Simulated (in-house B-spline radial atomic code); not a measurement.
# Au³⁴⁺: ionisation energy by several methods

How far do functionals differ on the ionisation energy of Au³⁴⁺? Each run solves Au³⁴⁺ and then the next ion ([Kr] 4d8).

The numbers are computed with in-house B-spline radial atomic code version 1 (scalar-relativistic (X2C), several functionals, spin-polarised; spherical all-electron atom at the radial basis limit), except any that are marked as measured or tabulated.

### 1 What is computed

```
element       : gold (Z = 79)
charge        : +34
electrons     : 45
configuration : [Kr] 4d9
nucleus       : Fermi, rms radius 5.437 fm
```

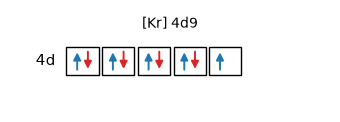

Occupation of the outer shells (arrows by Hund's rule).

Where spins are not typed, each open shell is filled with up spins first.

### 2 BP86

Settings, as recorded:

```ini
Z = 79
electrons = 45.0
configuration = [Kr] 4d9
hamiltonian = x2c
method = b88,p86
spin_polarised = True
nucleus = fermi
rms_radius = 5.4371
mass_number = 197
atomic_mass = 196.966570103
speed_of_light = 137.035999084
```

The program writes no log. Results of the run, from its result record (rounded, main fields):

```text
status: converged
scf [iteration, energy, orbital gradient]:
  - [1, -18312.110928, 6.38]
  - [2, -18385.4884282, 1.33]
  - [3, -18390.8607077, 0.48]
  - [4, -18391.5764293, 0.171]
  - [5, -18391.6737175, 0.05]
  - [6, -18391.6825228, 0.000738]
  - [7, -18391.6825251, 1.74e-05]
  - [8, -18391.6825251, 4.74e-07]
energy [hartree]: {"total": -18391.6825251, "kinetic": 21236.7230648, "nuclear": -44036.0351242, "coulomb": 4725.04882763, "xc": -317.419293294}
orbitals [hartree, bohr; first row names the columns]:
  - ["name", "occ", "eps", "<r>", "<r^2>", "<1/r>", "r_max"]
  - ["1s up", 1.0, -3006.7634, 0.016023, 0.00036257, 106.4, 0.0094307]
  - ["1s down", 1.0, -3006.7627, 0.016023, 0.00036256, 106.4, 0.0094307]
  - ["2s up", 1.0, -571.29603, 0.070289, 0.0059134, 24.986, 0.060005]
  - ["2s down", 1.0, -571.25582, 0.070288, 0.0059132, 24.987, 0.060004]
  - ["2p up", 3.0, -502.64571, 0.063625, 0.0049667, 20.297, 0.049156]
  - ["2p down", 3.0, -502.61279, 0.063623, 0.0049664, 20.297, 0.049154]
  - ["3s up", 1.0, -172.52486, 0.1824, 0.038163, 9.0181, 0.16954]
  - ["3s down", 1.0, -172.50608, 0.18239, 0.038155, 9.0183, 0.16955]
  - ["3p up", 3.0, -152.46288, 0.18303, 0.038911, 7.7787, 0.1683]
  - ["3p down", 3.0, -152.44203, 0.18301, 0.038902, 7.779, 0.16831]
  - ["3d up", 5.0, -130.27922, 0.16636, 0.032323, 7.1918, 0.13724]
  - ["3d down", 5.0, -130.24678, 0.16636, 0.032319, 7.1916, 0.13727]
  - ["4s up", 1.0, -71.406101, 0.38094, 0.16338, 4.0641, 0.36993]
  - ["4s down", 1.0, -71.319907, 0.38098, 0.16342, 4.0635, 0.36992]
  - ["4p up", 3.0, -64.221723, 0.39578, 0.17738, 3.6122, 0.38355]
  - ["4p down", 3.0, -64.137138, 0.39587, 0.17747, 3.6111, 0.38355]
  - ["4d up", 5.0, -55.662894, 0.39982, 0.18291, 3.3198, 0.38154]
  - ["4d down", 4.0, -55.578417, 0.39994, 0.18303, 3.3189, 0.38155]
sum_r [bohr^k]: {"-1": 580.8543, "1": 10.41664, "2": 3.713327}
ionisation_energy [hartree]: 56.592223
```

Run time: 0.31 s. Hardware: 1 thread, shared host.

The run also solves the next ion with the same method; the record keeps the difference, ionisation_energy.

### 3 PW91

The settings differ from step 2 so:

```diff
@@ -4,3 +4,3 @@
 hamiltonian = x2c
-method = b88,p86
+method = pw91,pw91
 spin_polarised = True
```

Result record:

```text
status: converged
scf [iteration, energy, orbital gradient]:
  - [1, -18311.5838617, 6.37]
  - [2, -18384.9001503, 1.34]
  - [3, -18390.3090639, 0.482]
  - [4, -18391.0271944, 0.171]
  - [5, -18391.1240626, 0.0503]
  - [6, -18391.1329806, 0.000687]
  - [7, -18391.1329827, 1.93e-05]
  - [8, -18391.1329827, 5.37e-07]
energy [hartree]: {"total": -18391.1329827, "kinetic": 21235.7132867, "nuclear": -44034.8859439, "coulomb": 4724.89738925, "xc": -316.85771468}
orbitals [hartree, bohr; first row names the columns]:
  - ["name", "occ", "eps", "<r>"]
  - ["1s up", 1.0, -3006.6449, 0.016024]
  - ["1s down", 1.0, -3006.6442, 0.016024]
  - ["2s up", 1.0, -571.2926, 0.070292]
  - ["2s down", 1.0, -571.25217, 0.07029]
  - ["2p up", 3.0, -502.65179, 0.063627]
  - ["2p down", 3.0, -502.61867, 0.063625]
  - ["3s up", 1.0, -172.52271, 0.18241]
  - ["3s down", 1.0, -172.50315, 0.1824]
  - ["3p up", 3.0, -152.46505, 0.18304]
  - ["3p down", 3.0, -152.44343, 0.18302]
  - ["3d up", 5.0, -130.28689, 0.16636]
  - ["3d down", 5.0, -130.25386, 0.16636]
  - ["4s up", 1.0, -71.401505, 0.38095]
  - ["4s down", 1.0, -71.314256, 0.38099]
  - ["4p up", 3.0, -64.218575, 0.39583]
  - ["4p down", 3.0, -64.132913, 0.39592]
  - ["4d up", 5.0, -55.66446, 0.3999]
  - ["4d down", 4.0, -55.578899, 0.40003]
sum_r [bohr^k]: {"-1": 580.8373, "1": 10.41777, "2": 3.714751}
ionisation_energy [hartree]: 56.5923675
```

Wall time 0.32 s (1 thread, shared host).

### 4 r2SCAN

The settings differ from step 3 so:

```diff
@@ -4,3 +4,3 @@
 hamiltonian = x2c
-method = pw91,pw91
+method = r2scan
 spin_polarised = True
```

Result record:

```text
status: converged
scf [iteration, energy, orbital gradient]:
  - [1, -18389.6582559, 0.164]
  - [2, -18389.6698166, 0.00238]
  - [3, -18389.6698275, 0.00111]
  - [4, -18389.6698293, 0.000526]
  - [5, -18389.6698297, 5.39e-05]
  - [6, -18389.6698297, 1.18e-05]
  - [7, -18389.6698297, 3.54e-07]
energy [hartree]: {"total": -18389.6698297, "kinetic": 21231.9891963, "nuclear": -44030.4145789, "coulomb": 4724.15405157, "xc": -315.39849868}
orbitals [hartree, bohr; first row names the columns]:
  - ["name", "occ", "eps", "<r>"]
  - ["1s up", 1.0, -3009.8522, 0.016027]
  - ["1s down", 1.0, -3009.8519, 0.016027]
  - ["2s up", 1.0, -572.88948, 0.070283]
  - ["2s down", 1.0, -572.82869, 0.070281]
  - ["2p up", 3.0, -503.86827, 0.063642]
  - ["2p down", 3.0, -503.8201, 0.063639]
  - ["3s up", 1.0, -173.25117, 0.18219]
  - ["3s down", 1.0, -173.2396, 0.18217]
  - ["3p up", 3.0, -153.00279, 0.18289]
  - ["3p down", 3.0, -152.98561, 0.18287]
  - ["3d up", 5.0, -130.62548, 0.16635]
  - ["3d down", 5.0, -130.58429, 0.16635]
  - ["4s up", 1.0, -71.749057, 0.38118]
  - ["4s down", 1.0, -71.631577, 0.38129]
  - ["4p up", 3.0, -64.469753, 0.39589]
  - ["4p down", 3.0, -64.354332, 0.39605]
  - ["4d up", 5.0, -55.749372, 0.40013]
  - ["4d down", 4.0, -55.632355, 0.40031]
sum_r [bohr^k]: {"-1": 580.765, "1": 10.41973, "2": 3.715498}
ionisation_energy [hartree]: 56.6293651
```

Wall time 0.62 s (1 thread, shared host).

Meta-GGA runs start from a PBE run whose iterations are not counted.

### 5 All methods side by side

| method | rung | total energy (hartree) | ΔSCF (eV) | −ε highest (eV) | ΔSCF less tabulated (eV) |
| --- | --- | --- | --- | --- | --- |
| BP86 | GGA | -18391.6825 | 1539.95 | 1512.37 (4d down) | +12.95 |
| PW91 | GGA | -18391.1330 | 1539.96 | 1512.38 (4d down) | +12.96 |
| r2SCAN | meta-GGA | -18389.6698 | 1540.96 | 1513.83 (4d down) | +13.96 |

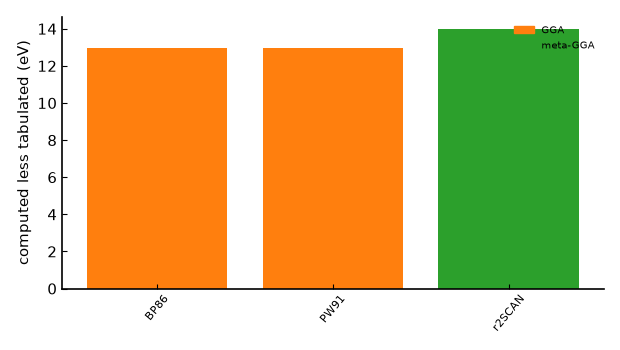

Error of each method against the tabulated value; one colour a rung.

What this shows: The tabulated ionisation energy is 1527 ± 5 eV (tabulated theoretical; NIST Atomic Spectra Database). BP86 comes nearest (+12.95 eV) and r2SCAN is farthest (+13.96 eV, 0.91 %). All methods miss on the same side by much the same amount, which points to something that they share. Relativistic terms that these runs lack can be as large as the gaps between close methods, so the nearest may be so by luck. Spin-orbit coupling is left out. Open shells are averaged (over orientations, and over spins where the run is restricted), while tables refer to the lowest levels.

Members of this set that are not shown: 4 used exact exchange with fractional occupations of an open shell, which is unsound here.

What each method cost (CPU seconds, one thread, shared host; runs marked * also made radial tables):

| method | CPU time | miss (eV) |
| --- | --- | --- |
| BP86 | 0.31 s | +12.95 |
| PW91 | 0.32 s | +12.96 |
| r2SCAN | 0.62 s | +13.96 |
